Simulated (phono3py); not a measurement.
# Lattice thermal conductivity of SrO from first principles

SrO, cubic, space group Fm3̄m (No. 225), with a = 5.160 Å. r²SCAN force constants from the unnamed code, conductivity by phono3py; third-order terms from a 3 × 3 × 3 supercell, between atoms up to 4.6 Å apart, 21 × 21 × 21 phonon wavevectors.

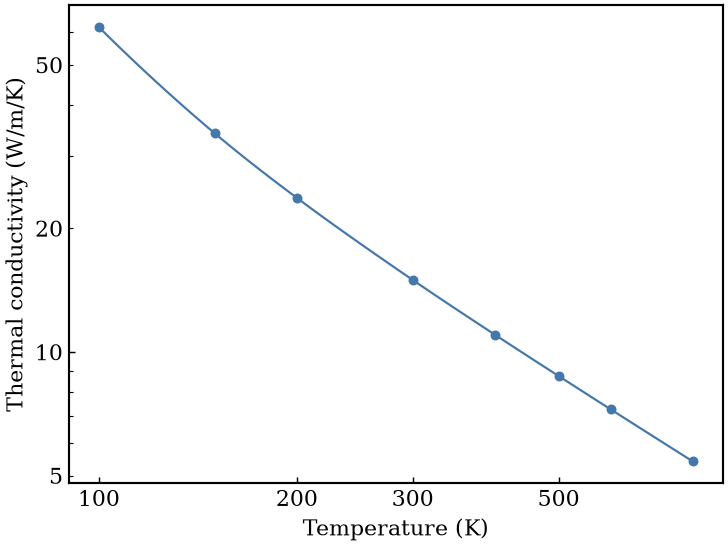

At 300 K the lattice conducts 15 W/m/K. From 300 K up the conductivity falls as T to the power −1.04, close to the 1/T that scattering between three phonons gives. Three-phonon scattering and scattering by natural isotopes are included in the relaxation-time approximation, which counts normal processes as resistive and so tends to lie low. Four-phonon processes, which would lower the values, aren't included, nor are surfaces and defects, which limit real samples at low temperature.

Unless a measurement is named, the values are calculated.

Measured cost: 42 s on 8 threads of Intel Xeon Platinum 8375C at 2.90GHz (Ice Lake), shared host (phono3py, three-phonon scattering from given force constants, r2SCAN, SrO, 2 atoms in the unit cell, supercell 6×6×6, third-order supercell 3×3×3, dense mesh 21×21×21). The earlier runs whose files it reads are not counted.
